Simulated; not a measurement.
# SnCl₂: geometry relaxation

SnCl₂ (Pnma, 12 atoms in the cell), computed with DFT LDA, scalar-relativistic, plane waves, PAW, no spin polarisation.

The structure derives from an entry of the Crystallography Open Database.

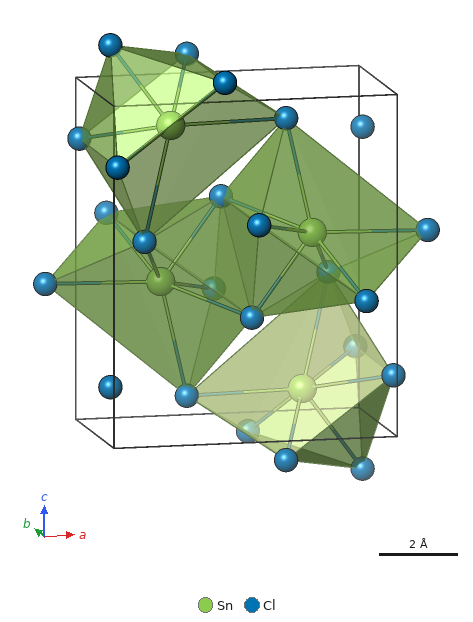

Figure 1. The input geometry (polyhedral view of the cell of the calculation, seen slightly off an axis; polyhedra are completed across the faces of the cell). An atom can appear more than once, as a periodic image.

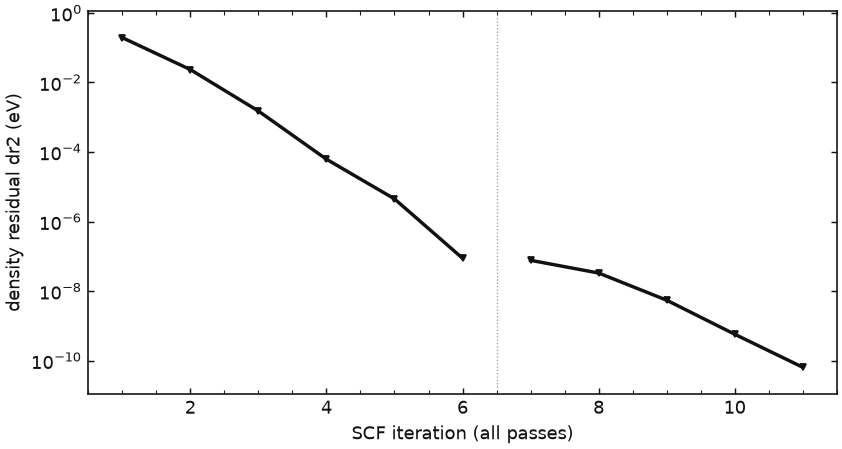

Figure 2. Convergence of the self-consistent field: density residual dr2 against the SCF iteration. The dotted lines part the SCF passes of the relaxation: geometry steps, rejected trials and re-solves on a re-selected basis. The passes take 6 and 5 iterations.

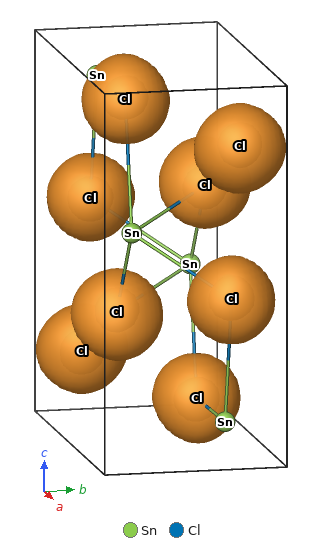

Figure 3. Isosurface of the electron localisation function at 0.8 (orange), seen slightly off an axis. Core shells and regions of very low density are left out. Sticks mark near contacts. The outline is the cell set on symmetry axes. Profiles from the grid: Sn–Cl (2.69 Å): the ELF peaks at about 0.85 in the valence shell of Cl, 0.8 Å from its nucleus, and drops to about 0.25 between the two atoms. Sn–Cl (2.75 Å): the ELF peaks at about 0.85 in the valence shell of Cl, 0.8 Å from its nucleus, and drops to about 0.25 between the two atoms. The fields are those of the smooth PAW valence density.

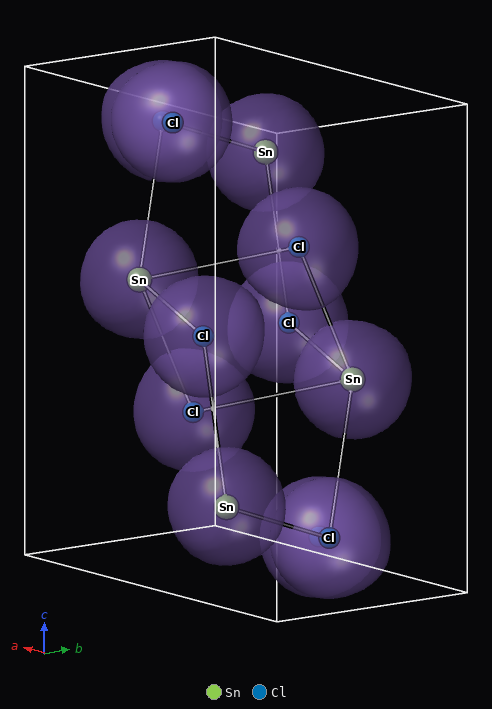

Figure 4. Isosurface of the valence charge density (pseudo) at 0.4 e/Å³ (purple), seen at an oblique angle. Sticks mark near contacts. The outline is the cell set on symmetry axes. At this value the density breaks into separate islands; it holds about 75 % of the electrons treated as valence (semicore included). It is pinched off along the Sn–Cl (2.69 Å), Sn–Cl (2.75 Å), Sn–Cl (2.94 Å) and Sn–Cl (3.05 Å) contacts. On the grid the lowest density along these lines, outside the cores, is 0.31 e/Å³ (Sn–Cl, 2.69 Å), 0.27 e/Å³ (Sn–Cl, 2.75 Å), 0.2 e/Å³ (Sn–Cl, 2.94 Å) and 0.16 e/Å³ (Sn–Cl, 3.05 Å).

The input and output of the run follow.

**The input**
```yaml
crystal:
  lattice:
    - [7.4787472435, 0.0, 0.0]
    - [0.0, 4.2843532444, 0.0]
    - [0.0, 0.0, 8.9362095389]
  atoms:
    - { symbol: Sn, position: [0.2340604869, 0.25, 0.9150816038] }
    - { symbol: Sn, position: [0.7659395131, 0.75, 0.0849183962] }
    - { symbol: Sn, position: [0.7340604869, 0.25, 0.5849183962] }
    - { symbol: Sn, position: [0.2659395131, 0.75, 0.4150816038] }
    - { symbol: Cl, position: [0.0209830987, 0.25, 0.1570219878] }
    - { symbol: Cl, position: [0.9790169013, 0.75, 0.8429780122] }
    - { symbol: Cl, position: [0.5209830987, 0.25, 0.3429780122] }
    - { symbol: Cl, position: [0.4790169013, 0.75, 0.6570219878] }
    - { symbol: Cl, position: [0.6416019075, 0.25, 0.9221971762] }
    - { symbol: Cl, position: [0.3583980925, 0.75, 0.0778028238] }
    - { symbol: Cl, position: [0.1416019075, 0.25, 0.5778028238] }
    - { symbol: Cl, position: [0.8583980925, 0.75, 0.4221971762] }
basis:
  ecutwfc: 420
kpoints:
  mp_grid: { grid: [4, 6, 4] }
hamiltonian:
  xc: lda
scf:
  occupations: { method: gaussian, width: 0.02 }
output:
  forces: true
  stress: true
  eigenvalues: true
  write_density: true
  write_potential: true
  elf: true
  volumetric_format: npy
relax:
  adjacent_minimum: "off"
  f_tol: 0.005
  max_steps: 80
  cell: { stress_tol: 0.05 }
```

Command:
```bash
dft run input.yaml --threads 8 --pin off --max-ram 22528MiB --backend cpu --events-out ev --progress --plain --runs-dir out
```

**The program's output**
```
Engine: dft, x86_64-unknown-linux-gnu
Pseudopotentials: kind: paw
Pseudopotential: Sn, paw, valence charge 14, recommended cutoff 420 eV (normal), Sn.paw
Pseudopotential: Cl, paw, valence charge 7, recommended cutoff 420 eV (normal), Cl.paw
Functional definition: SPW92
  exchange = slater_x
  correlation = pw_c
Crystal: 12 atoms, lattice volume = 286.330 Å³
Basis set: ecut = 420 eV, 5587 PW (Γ)
Bands: 68, of which v1, the nominal top of the filled ones, is band 56 counted from 1 (55 counted from 0)
Symmetry: 8 space group operations
Space group: Pnma (ITA 62), of the structure as read, at distance tolerance 6.6e-5 Å
k-points: 36 of 96
Non-local potential: Sn, projectors of the file, l = 0: 2, l = 1: 2, l = 2: 2, l = 3: 2
Non-local potential: Cl, projectors of the file, l = 0: 2, l = 1: 2, l = 2: 2
PAW form: soft (Blöchl's): semilocal exchange-correlation on the pseudo side does not see the compensation charge
PAW frozen core: Sn, regenerated for the run's functional, and the local potential with it (the file was generated under x = pbe(κ = 0.804, μ = 0.2195149727645171), c = pbe(β = 0.06672455060314922))
PAW frozen core: Cl, regenerated for the run's functional, and the local potential with it (the file was generated under x = pbe(κ = 0.804, μ = 0.2195149727645171), c = pbe(β = 0.06672455060314922))
PAW one-centre angular grid: Sn, 590 points (default); XC on 64 Gauss nodes
PAW one-centre angular grid: Cl, 110 points (default); XC on 64 Gauss nodes
Initial density: superposition of atomic densities (neutral atoms: chi_scale 0, normalization atom), corrected by the library's trained network
Initial wavefunctions: pseudopotential atomic-orbital guess
Functional: x = slater, c = lda
SCF iter   1: F=—  HF=-31882.640072 eV  |F-HF|=—  |Δ(HF+E_count)|=         —  Δρ=7.59e-3  dr2=1.95e-1  ethr=1.77e-3  ⟨swp⟩=7.5  Hψ=10364  notcnv=0  defer=3
preconditioner: auto → Resta (q_TF=auto, 2.333 Å⁻¹)  ε∞=3.4  [insulator: Δε(μ)=2.843 eV  Ē_g=14.932 eV  σ=0.020 eV  W_gap=1.00  n_scr=64 (ndim 8)  ℏωp=23.2 eV  f_vac=0.001  D(μ)=0.00/eV (n_scr^D=0)  ε∞_Penn≈3.4]
SCF iter   2: F=—  HF=-31882.578488 eV  |F-HF|=—  |Δ(HF+E_count)|=   6.16e-2  Δρ=3.36e-3  dr2=2.35e-2  ethr=1.74e-4  ⟨swp⟩=3.0  Hψ=4221  notcnv=0  defer=206
SCF iter   3: F=—  HF=-31882.570919 eV  |F-HF|=—  |Δ(HF+E_count)|=   7.57e-3  Δρ=8.42e-4  dr2=1.51e-3  ethr=2.10e-5  ⟨swp⟩=2.1  Hψ=4487  notcnv=0  defer=206
SCF iter   4: F=—  HF=-31882.570553 eV  |F-HF|=—  |Δ(HF+E_count)|=   3.66e-4  Δρ=1.71e-4  dr2=6.20e-5  ethr=1.35e-6  ⟨swp⟩=2.0  Hψ=3178  notcnv=0  defer=206
SCF iter   5: F=—  HF=-31882.570349 eV  |F-HF|=—  |Δ(HF+E_count)|=   2.04e-4  Δρ=4.15e-5  dr2=4.48e-6  ethr=5.53e-8  ⟨swp⟩=2.2  Hψ=4239  notcnv=0  defer=206
SCF iter   6: F=-31882.570351 eV  HF=-31882.570351 eV  |F-HF|=6.30e-9  |Δ(HF+E_count)|=   1.66e-6  Δρ=5.41e-6  dr2=8.79e-8  ethr=8.93e-11  ⟨swp⟩=13.7  Hψ=19954  notcnv=0
SCF 1 converged in 6 iterations: F = -31882.570351 eV  dr2 = 8.79e-8
  greatest PAW one-centre occupation: 0.994 electrons in one spin orbital (limit 2), on the Sn atom at site 1 (counted from 0), in its partial waves of l = 2
relax step   1: F+E_penalty+E_count = -31882.57035096 eV  Δ(F+E_penalty+E_count) = +0.000e0 eV  max|allowed force component| = 3.138e-3 eV/Å  Δτ_max = 0.0000 Å  P = -0.003 GPa  Ω = 286.330 Å³  (6 SCF iters, dr2 threshold 1.00e-7 eV, accepted)
Initial density: handed on by an earlier stage of this run
Initial wavefunctions: pseudopotential atomic-orbital guess (no wavefunctions were taken with the density)
iter 1 solved again at ethr=3.22e-7 eV; its pass at ethr=3.10e-3 eV (dr2=3.61e-4 eV) is discarded
SCF iter   1: F=—  HF=-31882.570553 eV  |F-HF|=—  |Δ(HF+E_count)|=         —  Δρ=4.90e-6  dr2=7.67e-8  ethr=3.22e-7  ⟨swp⟩=3.1  Hψ=16730  notcnv=0
eigensolver tolerance schedule: the retry pair's looser diagonalisation over-reported the residual by 4706.21 of it (diagonalisation noise at 0.96 of the residual, at the tolerance the schedule requests for it); recorded, not acted on — ethr = c·dr2/N_el stays at c = 1.0e-1
preconditioner: auto → Resta (q_TF=auto, 2.333 Å⁻¹)  ε∞=3.4  [insulator: Δε(μ)=2.916 eV  Ē_g=14.997 eV  σ=0.020 eV  W_gap=1.00  n_scr=64 (ndim 8)  ℏωp=23.2 eV  f_vac=0.000  D(μ)=0.00/eV (n_scr^D=0)  ε∞_Penn≈3.4]
SCF iter   2: F=—  HF=-31882.570351 eV  |F-HF|=—  |Δ(HF+E_count)|=   2.02e-4  Δρ=3.15e-6  dr2=3.30e-8  ethr=6.84e-11  ⟨swp⟩=3.2  Hψ=4968  notcnv=0
SCF iter   3: F=—  HF=-31882.570351 eV  |F-HF|=—  |Δ(HF+E_count)|=   1.10e-8  Δρ=1.57e-6  dr2=5.46e-9  ethr=2.94e-11  ⟨swp⟩=2.1  Hψ=4371  notcnv=0
SCF iter   4: F=—  HF=-31882.570351 eV  |F-HF|=—  |Δ(HF+E_count)|=   2.15e-9  Δρ=4.95e-7  dr2=5.72e-10  ethr=4.88e-12  ⟨swp⟩=2.0  Hψ=4464  notcnv=0
SCF iter   5: F=-31882.570351 eV  HF=-31882.570351 eV  |F-HF|=3.64e-11  |Δ(HF+E_count)|=  6.91e-11  Δρ=1.45e-7  dr2=6.42e-11  ethr=1.00e-12  ⟨swp⟩=6.1  Hψ=11682  notcnv=0
SCF 2 converged in 5 iterations: F = -31882.570351 eV  dr2 = 6.42e-11
  greatest PAW one-centre occupation: 0.994 electrons in one spin orbital (limit 2), on the Sn atom at site 3 (counted from 0), in its partial waves of l = 2
relax step   2: F+E_penalty+E_count = -31882.57035098 eV  Δ(F+E_penalty+E_count) = -1.841e-8 eV  max|allowed force component| = 3.129e-3 eV/Å  Δτ_max = 0.0000 Å  P = -0.003 GPa  Ω = 286.330 Å³  stress off target by 1.16e-2 GPa  SCF on the basis re-selected at this cell (its energy is not comparable with the rows above)  (5 SCF iters)
basis re-selected at this cell: Δ(F+E_penalty+E_count) = -1.841e-8 eV, ΔP = -0.000 GPa vs the last step (what re-selecting the basis moved, of the pressure what is left beyond the Pulay correction that the steps carried, after the strain that the cell walked since its last selection, with what the two solves' SCF thresholds leave and, on support functions, any second-order correction that the steps lacked; it is no measure of the basis error at this ecutwfc). This SCF's stress stands 1.16e-2 GPa from its target on what of the cell is left free (relax.cell.stress_tol is 5.00e-2 GPa) and its largest allowed force component is 3.13e-3 eV/Å (relax.f_tol is 5.00e-3 eV/Å): within both
SCF converged after 5 iterations
Free energy (F): -31882.570351 eV
Harris-Foulkes:  -31882.570351 eV  (|F-HF|=3.64e-11)
Internal energy: -31882.570351 eV  (E = F + TS)
E sigma→0 (E₀):  -31882.570351 eV
Fermi energy:    6.978351 eV
--- Per-component energies (eV) ---
  E_band       = -582.588949
  E_kinetic    = 2031.951767
  E_local      = -5741.630764  (includes V_loc(G=0)·N_el)
  E_nonlocal   = 127.074463
  E_hartree    = 2869.831311
  E_xc         = -2368.065184
  E_vxc        = -1369.971916  (∫ρ·V_xc dr)
  E_paw        = -20959.071840  (= ΣΔE_a)
  E_vpaw       = -1369.675434  (= ΣTr[D̂ρ^β])
  E_aug_tail   = 0.000796  (compensation charges beyond the density's cutoff)
  E_ewald      = -7845.884427
  E_core_change = 3.223527  (= ΣΔE_core)
  E_smearing   = -0.000000  (= −TS)
  E_closure    = 0.000000  (closes the sum)
  Σ components = -31882.570351   (vs F -31882.570351, Δ=0.00e0)
--- Forces (eV/Å), atoms counted from 1 ---
  atom   1  Sn    -0.00056170     0.00000000     0.00041261
  atom   2  Sn     0.00056170     0.00000000    -0.00041261
  atom   3  Sn    -0.00056170     0.00000000    -0.00041261
  atom   4  Sn     0.00056170     0.00000000     0.00041261
  atom   5  Cl     0.00102979     0.00000000    -0.00026780
  atom   6  Cl    -0.00102979     0.00000000     0.00026780
  atom   7  Cl     0.00102979     0.00000000     0.00026780
  atom   8  Cl    -0.00102979     0.00000000    -0.00026780
  atom   9  Cl     0.00033167     0.00000000    -0.00312902
  atom  10  Cl    -0.00033167     0.00000000     0.00312902
  atom  11  Cl     0.00033167     0.00000000     0.00312902
  atom  12  Cl    -0.00033167     0.00000000    -0.00312902
  max |Σ_I F_I| component: 1.62e-17 eV/Å
--- Stress (GPa, compression-positive) ---
       -0.011576      -0.000000      -0.000000
       -0.000000       0.009049      -0.000000
       -0.000000      -0.000000      -0.006715
  P = ⅓ Tr σ = -0.0031 GPa (-0.031 kbar)
--- Band table (eV; the first three rows and the last of 36) ---
  k-point 0: bands = ["-14.8487", "-14.8482", "-14.8395", "-14.8381", "-14.8380", "-14.8380", "-14.8359", "-14.8349", "-14.8347", "-14.8315", "-14.8310", "-14.8307", "-14.8208", "-14.8185", "-14.8178", "-14.8138", "-14.8127", "-14.8110", "-14.8080", "-14.8068", "-9.5224", "-9.0703", "-8.7288", "-8.7267", "-8.4656", "-8.3676", "-8.3604", "-8.1493", "-1.3301", "-0.9395", "-0.5920", "0.5306", "1.5892", "1.6434", "1.9969", "2.0571", "2.2411", "2.4714", "2.7315", "2.7448", "2.9882", "3.0526", "3.0548", "3.2473", "3.3602", "3.6107", "3.6153", "3.6314", "3.6711", "3.6761", "3.6946", "4.0441", "4.1654", "4.9788", "5.1952", "5.3734", "8.6995", "8.8828", "9.0285", "9.0286", "9.5074", "9.5227", "9.5322", "9.6753", "9.6799", "10.1855", "10.7270", "10.9980"]
  k-point 1: bands = ["-14.8486", "-14.8483", "-14.8392", "-14.8382", "-14.8381", "-14.8381", "-14.8357", "-14.8349", "-14.8344", "-14.8319", "-14.8312", "-14.8304", "-14.8205", "-14.8183", "-14.8177", "-14.8144", "-14.8125", "-14.8112", "-14.8078", "-14.8070", "-9.4774", "-9.1802", "-8.6992", "-8.6386", "-8.5123", "-8.4513", "-8.2684", "-8.1623", "-1.3209", "-1.0366", "-0.3709", "0.4663", "1.5451", "1.6090", "1.6559", "2.0929", "2.2087", "2.5740", "2.6164", "2.9051", "3.0223", "3.0580", "3.1553", "3.2104", "3.2230", "3.4794", "3.6800", "3.6879", "3.7105", "3.7346", "3.9510", "4.0591", "4.2476", "5.0317", "5.1395", "5.2556", "8.6569", "8.8696", "9.0015", "9.1786", "9.3126", "9.3335", "9.4356", "9.6135", "10.0311", "10.3941", "10.5743", "10.8908"]
  k-point 2: bands = ["-14.8484", "-14.8484", "-14.8387", "-14.8387", "-14.8381", "-14.8381", "-14.8353", "-14.8353", "-14.8333", "-14.8333", "-14.8307", "-14.8307", "-14.8194", "-14.8194", "-14.8160", "-14.8160", "-14.8118", "-14.8118", "-14.8074", "-14.8074", "-9.3519", "-9.3519", "-8.6178", "-8.6178", "-8.5234", "-8.5234", "-8.2012", "-8.2012", "-1.2175", "-1.2175", "0.1104", "0.1104", "1.4200", "1.4200", "1.8422", "1.8422", "2.3796", "2.3796", "2.9118", "2.9118", "3.0543", "3.0543", "3.0995", "3.0995", "3.3249", "3.3249", "3.7112", "3.7112", "3.7335", "3.7335", "4.0699", "4.0699", "4.7767", "4.7767", "5.1266", "5.1266", "8.6749", "8.6749", "9.0601", "9.0601", "9.3043", "9.3043", "9.5752", "9.5752", "10.3939", "10.3939", "10.5237", "10.5237"]
  k-point 35: bands = ["-14.8583", "-14.8583", "-14.8583", "-14.8583", "-14.8319", "-14.8319", "-14.8319", "-14.8319", "-14.8242", "-14.8242", "-14.8242", "-14.8242", "-14.8162", "-14.8162", "-14.8162", "-14.8162", "-14.8118", "-14.8118", "-14.8118", "-14.8118", "-8.6752", "-8.6752", "-8.6752", "-8.6752", "-8.4613", "-8.4613", "-8.4613", "-8.4613", "-1.1161", "-1.1161", "-1.1161", "-1.1161", "1.3675", "1.3675", "1.3675", "1.3675", "2.2239", "2.2239", "2.2239", "2.2239", "2.5305", "2.5305", "2.5305", "2.5305", "3.8120", "3.8120", "3.8120", "3.8120", "4.0571", "4.0571", "4.0571", "4.0571", "4.9348", "4.9348", "4.9348", "4.9348", "9.2069", "9.2069", "9.2069", "9.2069", "10.1946", "10.1946", "10.1946", "10.1946", "10.8242", "10.8242", "10.8242", "10.8242"]
--- Relaxed structure (1 steps of the walk, 1 accepted, 1 SCFs on fresh bases) ---
  F+E_penalty+E_count = -31882.57035098 eV   max|allowed force component| = 3.129e-3 eV/Å   (the final SCF, on the basis selected at the relaxed cell)
  cell:  # Å, volume = 286.3304 Å³
    - [7.4787472435, 0.0, 0.0]
    - [0.0, 4.2843532444, 0.0]
    - [0.0, 0.0, 8.9362095389]
  atoms:
    - { symbol: Sn, position: [0.2340604869, 0.25, 0.9150816038000001] }
    - { symbol: Sn, position: [0.7659395131, 0.75, 0.08491839620000001] }
    - { symbol: Sn, position: [0.7340604869, 0.25, 0.5849183962000001] }
    - { symbol: Sn, position: [0.2659395131, 0.75, 0.41508160380000003] }
    - { symbol: Cl, position: [0.0209830987, 0.25, 0.15702198780000004] }
    - { symbol: Cl, position: [0.9790169013, 0.75, 0.8429780122000001] }
    - { symbol: Cl, position: [0.5209830987, 0.25, 0.34297801220000007] }
    - { symbol: Cl, position: [0.4790169013, 0.75, 0.6570219878000001] }
    - { symbol: Cl, position: [0.6416019075, 0.25, 0.9221971762000001] }
    - { symbol: Cl, position: [0.3583980925, 0.75, 0.07780282380000002] }
    - { symbol: Cl, position: [0.1416019075, 0.25, 0.5778028238] }
    - { symbol: Cl, position: [0.8583980925, 0.75, 0.4221971762000001] }
```

**Trajectory as extended XYZ (Å, eV, eV/Å), 2 frames, from step=1 to step=2**
```
12
Lattice="7.4787 0.0000 0.0000 0.0000 4.2844 0.0000 0.0000 0.0000 8.9362" Properties=species:S:1:pos:R:3:forces:R:3 step=1 energy=-31882.57035 pressure_GPa=-0.00
Sn    1.7505    1.0711    8.1774   -0.0005   0.0000   0.0004
Sn    5.7283    3.2133    0.7588    0.0005   0.0000  -0.0004
Sn    5.4899    1.0711    5.2270   -0.0005   0.0000  -0.0004
Sn    1.9889    3.2133    3.7093    0.0005   0.0000   0.0004
Cl    0.1569    1.0711    1.4032    0.0010   0.0000  -0.0003
Cl    7.3218    3.2133    7.5330   -0.0010   0.0000   0.0003
Cl    3.8963    1.0711    3.0649    0.0010   0.0000   0.0003
Cl    3.5824    3.2133    5.8713   -0.0010   0.0000  -0.0003
Cl    4.7984    1.0711    8.2409    0.0003   0.0000  -0.0031
Cl    2.6804    3.2133    0.6953   -0.0003   0.0000   0.0031
Cl    1.0590    1.0711    5.1634    0.0003   0.0000   0.0031
Cl    6.4197    3.2133    3.7728   -0.0003   0.0000  -0.0031
12
Lattice="7.4787 0.0000 0.0000 0.0000 4.2844 0.0000 0.0000 0.0000 8.9362" Properties=species:S:1:pos:R:3:forces:R:3 step=2 energy=-31882.57035 pressure_GPa=-0.00
Sn    1.7505    1.0711    8.1774   -0.0006   0.0000   0.0004
Sn    5.7283    3.2133    0.7588    0.0006   0.0000  -0.0004
Sn    5.4899    1.0711    5.2270   -0.0006   0.0000  -0.0004
Sn    1.9889    3.2133    3.7093    0.0006   0.0000   0.0004
Cl    0.1569    1.0711    1.4032    0.0010   0.0000  -0.0003
Cl    7.3218    3.2133    7.5330   -0.0010   0.0000   0.0003
Cl    3.8963    1.0711    3.0649    0.0010   0.0000   0.0003
Cl    3.5824    3.2133    5.8713   -0.0010   0.0000  -0.0003
Cl    4.7984    1.0711    8.2409    0.0003   0.0000  -0.0031
Cl    2.6804    3.2133    0.6953   -0.0003   0.0000   0.0031
Cl    1.0590    1.0711    5.1634    0.0003   0.0000   0.0031
Cl    6.4197    3.2133    3.7728   -0.0003   0.0000  -0.0031
```

**Key numbers**

| quantity | value |
| --- | --- |
| outcome | converged |
| space group (tolerance 0.01 Å) | Pnma (62) |
| electrons treated | 112 |
| free energy | −31882.5704 eV |
| Fermi energy | 6.978 eV |
| gap on the k-point mesh | 2.92 eV |
| pressure | 0.00 GPa |
| final volume | 286.33 Å³ |
| largest force (length of the vector) at the end | 0.003 eV/Å |
| final cell | a = 7.479 Å, b = 4.284 Å, c = 8.936 Å, α = 90.00°, β = 90.00°, γ = 90.00° |
| hardware | 8 threads of AMD EPYC (Zen 3), 189 GiB of memory available, shared host |
| wall time | 28 s (CPU time 3.3 min) |
| peak memory | 1.4 GiB |
